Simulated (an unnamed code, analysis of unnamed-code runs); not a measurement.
# Charge state 0 of V_Li (site 2) in Li9S3N (Pm-3m), part 2 of 2

One charge state (0) of a vacancy in Li9S3N (Pm-3m), run in a cell of 104 host atoms with 1 Li taken out.

unnamed code; plane-wave PAW DFT, PBEsol; relaxation and single points of a defect supercell.

So far: Set-up; Geometry, PBEsol.

## 3. Single point on the relaxed structure

Level of this step: plane-wave PAW DFT, PBEsol; single point of a neutral defect supercell on the structure relaxed with PBEsol (unnamed code).

This run also reports how far each state near the gap is spread, and the spin density at the nuclei.

The input, q0_M1.point/input.yaml:

```yaml
crystal:
  checkpoint: "../q0_M1.relax_smeared.run"
  host: checkpoint
basis:
  ecutwfc: 420
  xc_grid: 2
hamiltonian:
  xc: pbesol
kpoints:
  mp_grid: { grid: [1, 1, 1] }
magnetization:
  spin_polarized: true
  initial_magnetization: 1
  spin_locking: { lock_magnetization: hard }
scf:
  occupations: { method: fermi_dirac, width: 0.01 }
  max_iter: 100
output:
  forces: true
  eigenvalues: true
  charged_corrections:
    epsilon: 4.54
    static_epsilon: 11.18
    defect_position: [0.75, 0.75, 0.75]
  eigenstates: { localisation: true }
  populations: true
  efg: {}
  band_densities: [{ bands: [v1, v1] }, { bands: [c1, c1] }]
  write_density: true
  write_potential: true
  volumetric_format: npy
checkpoint:
  read: "../q0_M1.relax_smeared.run"
  write: "../q0_M1.point.run"
  compress: false
  write_wavefunctions: false
  write_every: 100000
```

The run is started by

```console
dft run input.yaml --threads 4 --pin off --max-ram 7536MiB --backend cpu --events-out ev --progress --plain --runs-dir out
```

Numbers of over 12 decimals in the logs are rounded to 6 here.

The log of the run:

```text
[...]
crystal.checkpoint: the structure is that of <dir>, a `relax` run, at its step 4: its result, under pbesol at a charge of 0 e; 103 atoms read, 0 with a starting moment; crystal.structure_sha256 for this input is
[...]
Crystal: 103 atoms, lattice volume = 1298.402 Å³
Basis set: ecut = 420 eV, 25413 PW (Γ), exchange–correlation on 150×150×150 points (8 copies of the dense FFT grid, shifted against one another)
Bands: 302, of which v1, the nominal top of the filled ones, is band 199 counted from 1 (198 counted from 0)
Symmetry: 1 space group operations
[...]
k-points: 1
[...]
Stability of the state it starts from, as read at its close in the collinear treatment: not read negative (Ritz values of 1 − χ₀K, real part plus size of imaginary part, from 1.1 to 1.4, by its mixing steps under no symmetry); [...]
Starting moments: Σ|m| = 1 μB on 103 of 103 sites; this step starts from the density that it was given
[...]
SCF iter   1: F=—  HF=-38786.716797 eV  |F-HF|=—  |Δ(HF+E_count)|=         —  Δρ=4.78e-7 (↑4.16e-7 ↓4.78e-7)  dr2=6.61e-9  dr2_m=1.93e-10  M=1.000 μB ∫|m|=1.096 μB  β_m=0.30  ethr=5.26e-12  ⟨swp⟩=4.0  Hψ=1406  notcnv=0
[...]
SCF iter   2: F=-38786.716797 eV  HF=-38786.716797 eV  |F-HF|=2.39e-9  |Δ(HF+E_count)|=   1.98e-9  Δρ=3.71e-7 (↑3.14e-7 ↓3.71e-7)  dr2=4.06e-9  dr2_m=1.45e-10  M=1.000 μB ∫|m|=1.096 μB  ethr=1.66e-12  ⟨swp⟩=5.0  Hψ=1906  notcnv=0
SCF 1 converged in 2 iterations: F = -38786.716797 eV  dr2 = 4.06e-9
[...]
SCF converged after 2 iterations
[...]
Magnetization: 1.0000 μB (199.0000 up, 198.0000 down)
Absolute magnetization: 1.0962 μB (∫|ρ↑−ρ↓|, with the PAW one-centre terms)
[...]
Per-site moments (μB) at R_I (Å): [(0.000423879, 0.848535), (0.000422182, 0.848466), (0.000420015, 0.848549), [... 100 left out ...]
Free energy (F): -38786.716797 eV
[...]
Internal energy: -38786.697702 eV  (E = F + TS)
E sigma→0 (E₀):  -38786.707249 eV
Entropy (-TS):   -0.019096 eV (-0.185 meV/atom)
Fermi energy:    3.614871 (↑ 4.776275, ↓ 3.614871) eV
[...]
--- Forces (eV/Å), atoms counted from 1 ---
  atom   1  Li    -0.00070446     0.00002060    -0.00001489
  atom   2  Li     0.00046854     0.00031897     0.00041694
  [... 47 atoms left out ...]
  atom  50  S      0.00142807     0.00004979     0.00022685
  [... 41 atoms left out ...]
  atom  92  Li    -0.00066284     0.00048439    -0.00077284
  atom  93  Li     0.00105356     0.00101940     0.00091878
  atom  94  Li    -0.00085435    -0.00053080    -0.00058346
  atom  95  Li     0.00069779    -0.00080015     0.00054033
  atom  96  Li    -0.00106471     0.00085392     0.00076666
  atom  97  Li    -0.00179489    -0.00154350     0.00135671
  atom  98  Li     0.00071534    -0.00082336    -0.00061175
  atom  99  Li     0.00093548     0.00076255    -0.00078070
  atom 100  S      0.00000761     0.00004755    -0.00108182
  [... 3 atoms left out ...]
  max |Σ_I F_I| component: 6.03e-6 eV/Å
--- PAW observables at the nuclei: V_zz in 10²¹ V/m², potentials from the cell's mean, atoms counted from 1 ---
  [... 98 lines on atoms farther from the defect left out ...]
  atom  50  S  V_zz =    +0.300326   η = 0.0032   by run symmetry: allowed
            electrostatic potential = -1630.144716 V   contact ρ = 19695.731359 e/Å³   contact ρ_s (e/Å³): all electrons +0.002360, valence +0.006034
  [... 82 lines on atoms farther from the defect left out ...]
  atom  92  Li V_zz =    -0.182169   η = 0.0008   by run symmetry: allowed
[...]
atom  93  Li V_zz =    -0.182476   η = 0.0002   by run symmetry: allowed
[...]
atom  94  Li V_zz =    -0.182306   η = 0.0003   by run symmetry: allowed
[...]
atom  95  Li V_zz =    -0.182171   η = 0.0009   by run symmetry: allowed
[...]
atom  96  Li V_zz =    -0.182331   η = 0.0006   by run symmetry: allowed
[...]
atom  97  Li V_zz =    -0.182987   η = 0.0005   by run symmetry: allowed
[...]
atom  98  Li V_zz =    -0.182273   η = 0.0006   by run symmetry: allowed
[...]
atom  99  Li V_zz =    -0.182386   η = 0.0006   by run symmetry: allowed
[...]
atom 100  S  V_zz =    +0.298162   η = 0.0066   by run symmetry: allowed
[...]
--- Band table (eV) ---
[...]
--- Löwdin populations: 103 sites ---
  site symbol       q [e]    m [muB]
     0     Li      2.3579    -0.0008
     1     Li      2.3579    -0.0008
  [... 47 atoms left out ...]
    49      S      7.1040     0.0119
  [... 41 atoms left out ...]
    91     Li      2.3537    -0.0007
    92     Li      2.3537    -0.0007
    93     Li      2.3537    -0.0007
    94     Li      2.3537    -0.0007
    95     Li      2.3537    -0.0007
    96     Li      2.3537    -0.0007
    97     Li      2.3537    -0.0007
    98     Li      2.3537    -0.0007
    99      S      7.1040     0.0120
  [... 3 atoms left out ...]
  spilling = 0.015524 (of n_electrons = 397.000000)
--- Band densities, each state counted as filled ---
  window                                       electrons  max residual (eV)  cut levels
  bands: [v1, v1]                    1.000000 + 1.000000             6.9e-9           2
  bands: [c1, c1]                    1.000000 + 1.000000             3.7e-6           2
```

Wall time 23 s (4 threads of Arm Neoverse V2, shared host); peak memory 2.3 GiB.

From eigenstates.tsv, first k-point; energies on the run's zero. The participation number counts the atoms that a state is spread over, of 103; bands count from 0.

```tsv
spin	band	energy (eV)	occupation	participation	largest share on	share
down	193	3.482	1.00	19.8	N91	0.08
down	194	3.482	1.00	19.8	N103	0.08
down	195	3.482	1.00	19.8	N39	0.08
down	196	3.608	0.67	26.2	N13	0.07
down	197	3.608	0.67	26.2	N78	0.07
down	198	3.608	0.67	26.2	N91	0.07
down	199	6.009	0.00	87.7	Li1	0.01
down	200	6.009	0.00	87.7	Li1	0.01
down	201	6.605	0.00	71.7	Li7	0.03
down	202	7.308	0.00	92.8	Li7	0.02
down	203	7.561	0.00	90.8	Li85	0.02
up	193	3.399	1.00	19.6	N39	0.09
up	194	3.399	1.00	19.6	N13	0.09
up	195	3.399	1.00	19.6	N91	0.09
up	196	3.536	1.00	27.0	N26	0.07
up	197	3.536	1.00	27.0	N39	0.07
up	198	3.536	1.00	27.0	N13	0.07
up	199	6.012	0.00	87.7	Li1	0.01
up	200	6.013	0.00	87.7	Li1	0.01
up	201	6.601	0.00	72.0	Li7	0.03
up	202	7.306	0.00	92.6	Li7	0.02
up	203	7.559	0.00	90.7	Li85	0.02
```

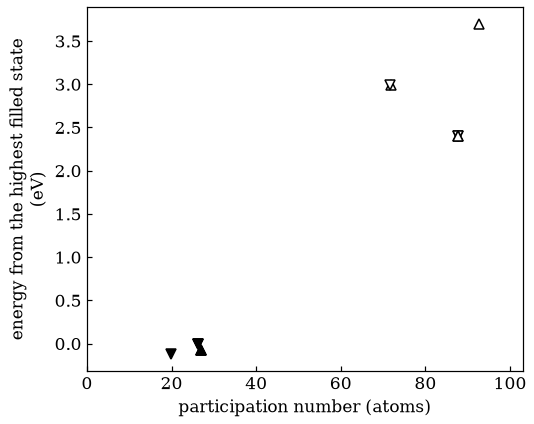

States next to the filling edge at the first k-point: energy against spread. Filled marks are occupied, open marks empty; triangles up and down are the spins.

Valence electrons by atom (Löwdin), nearest atoms first, with the excess over far atoms of the same element, which can also hold differences between inequivalent host sites (the log counts sites from 0):

```tsv
atom	distance from the centre (Å)	electrons	excess
Li97	2.53	2.354	-0.008
Li95	2.53	2.354	-0.008
Li96	2.53	2.354	-0.008
Li93	2.54	2.354	-0.008
Li94	2.54	2.354	-0.008
Li98	2.54	2.354	-0.008
Li92	2.54	2.354	-0.008
Li99	2.54	2.354	-0.008
```

The largest moments in the atoms' spheres: N13 0.07, N91 0.07, N78 0.07, N52 0.07, N65 0.07, N39 0.07 μB.

Isotropic hyperfine couplings from the contact spin densities (Fermi contact term with core polarisation, no dipolar part), the largest:

```tsv
atom	isotope	distance from the centre (Å)	contact spin density (e/Å³)	A (MHz)
N13	14N	4.72	0.0266	1.3
N52	14N	4.72	0.0266	1.3
N78	14N	4.72	0.0266	1.3
N91	14N	4.72	0.0266	1.3
N39	14N	4.72	0.0265	1.3
N65	14N	4.72	0.0265	1.3
N103	14N	4.72	0.0265	1.3
N26	14N	4.71	0.0265	1.3
Li20	7Li	7.71	-9.5e-4	-0.2
Li33	7Li	7.71	-9.5e-4	-0.2
```

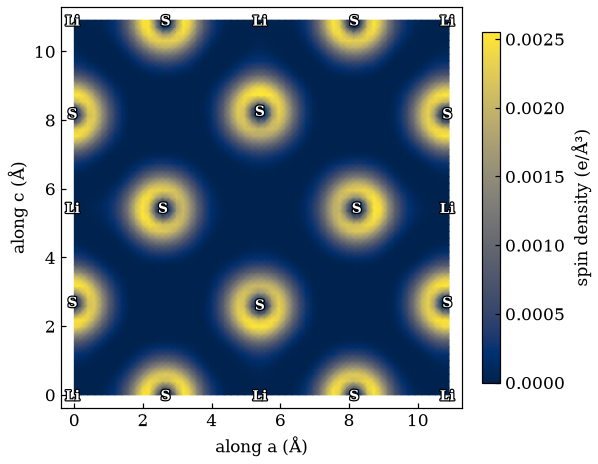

Spin density in the ac plane at fractional y = 0.750, through the centre, with atoms of Li and S within 0.45 Å of it.

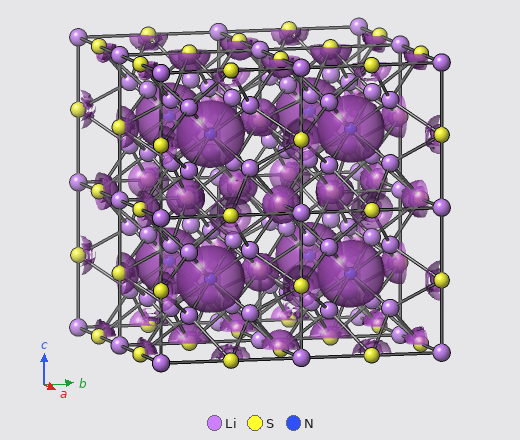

Surface of spin density = 0.002 e/Å³, which holds about 70 % of the integral of its size.

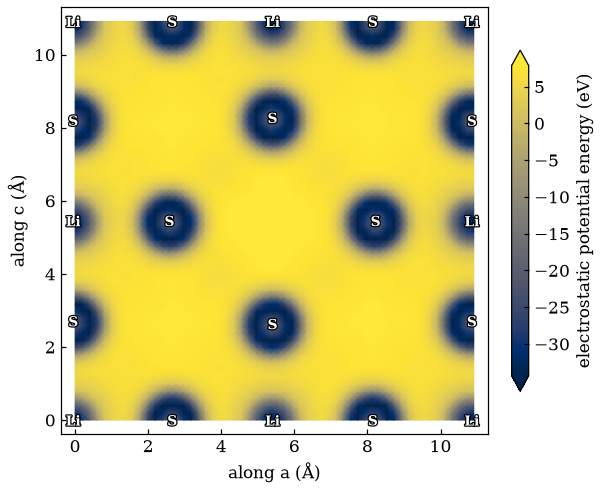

Electrostatic potential energy in the ac plane at fractional y = 0.750, through the centre, with atoms of Li and S within 0.45 Å of it. With pseudopotentials it is smooth inside the atoms' cores, unlike the true potential.

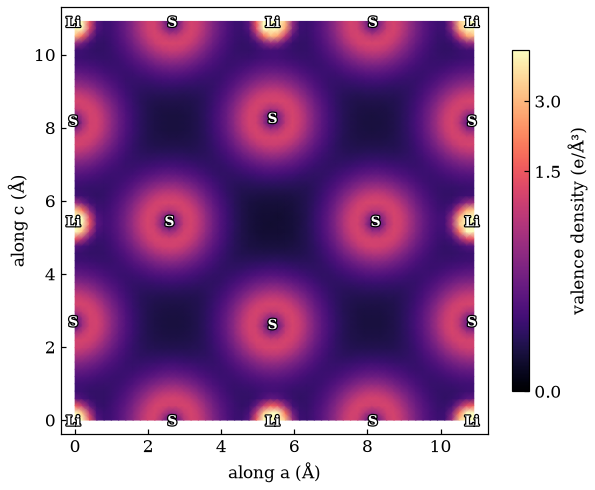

Valence density in the ac plane at fractional y = 0.750, through the centre, with atoms of Li and S within 0.45 Å of it. It is the smooth field of the valence electrons, not physical close to the nuclei. The colour scale is stretched toward low values.

From the caveats of place-levels on the PBEsol run of this state at the zone centre alone, each cut to its opening words:

- charge 0 (1 μB): its only k-point is the zone centre, where a defect's energies can be off by tenths of an eV or more

## 4. Summary of results

```yaml
charge: 0
total_moment: 1.00 μB, locked in the input
energy_gained_in_the_first_finished_relaxation_of_this_state_as_set_up: 1.08 eV, from the randomly displaced start
largest_displacement_from_the_ideal_sites: 0.14 Å
atoms_nearest_to_the_centre: Li 2.53, Li 2.53, Li 2.53, Li 2.54, Li 2.54, Li 2.54, Li 2.54, Li 2.54 Å
states_at_the_filling_edge: filled in part
largest_moment_in_an_atom_s_sphere: 0.07 μB on N13; 7 others come within a tenth of that
```

**Reading.** At charge 0 the cell relaxes by 1.08 eV from its start (a figure that depends in part on that start) in its first finished relaxation; after the last one (PBEsol) atoms stand up to 0.14 Å from the ideal sites. place-levels (PBEsol) holds charge 0 at 1 μB, and puts (0/−1) at 0.16 eV above the valence top, with a gap of 2.37 eV. The energy fell by 1.082 eV from the randomly displaced start; against the sites as typed, Li92 ends farthest off, by 0.14 Å, once the mean shift is taken out. Under PBEsol at the zone centre alone, some levels at the filling edge are filled in part, under a smearing of 0.01 eV. Under PBEsol the spin or a carrier reads as spread out; as far as it is, those hyperfine couplings shrink as the cell grows and aren't those of a centre alone. Keep in mind: sampling at the zone centre alone can move energies of charged and open-shell states by tenths of an eV or more in cells of this size; PBEsol makes the gap too small and tends to spread out bound carriers.

[Logs are printed without paths, hosts, clocks, repeated set-up lines and the standing remarks that a program may print on its own settings, such as how far it seeks lower states.]

[Hosts, paths, dates, database ids (printed as entryN), source tags and the programs' standing remarks are cut or masked in the printed files.]

[A defect's name tells the site on which it was built; relaxed atoms can leave that site.]

[For some hosts the program warned that the k-mesh of the response run may be too coarse for force constants and the static dielectric constant; such warnings are not shown here.]
